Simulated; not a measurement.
# Structure of YZnPO

YZnPO (space group R3̄m, No. 166), a = 3.847 Å and c = 29.984 Å. This is the relaxed structure, by PBEsol.

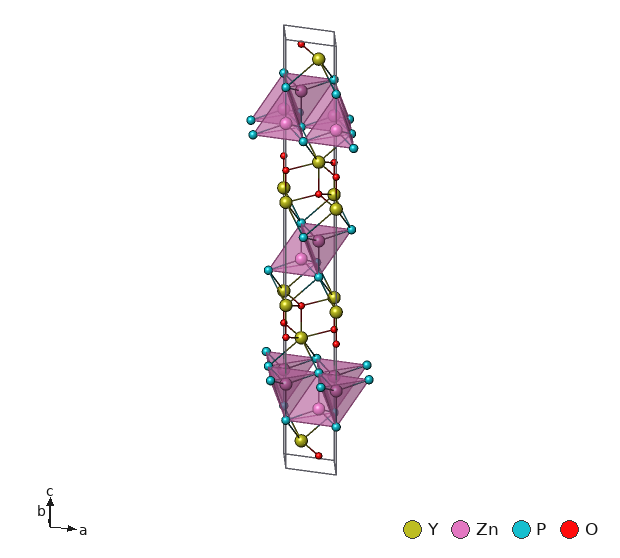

The Zn atoms sit inside the shaded polyhedra. The frame is the conventional cell. Atoms beyond the cell are drawn where they complete the neighbours of those inside.

Around each Y lie four O and three P, four at 2.24–2.29 Å and three at 2.96 Å. Each Zn has four P neighbours, three at 2.35 Å and one at 2.52 Å, at the corners of a distorted tetrahedron. The ZnP₄ tetrahedra share edges and corners with one another. Each P is bound to three Y and four Zn. Each O is bound to four Y. Taken together, the bonds run through the whole crystal in three dimensions.

The conventional cell holds 6 formula units in 384.4 Å³, which makes a density of 5.22 g/cm³. The run says nothing on whether this crystal structure is the stable one.

The run (cell relaxation, PBEsol, YZnPO, 8 atoms, k-mesh 8×8×8, cutoff 420 eV) took 20 s on 8 threads of AMD EPYC 7B13 (Zen 3), shared host.
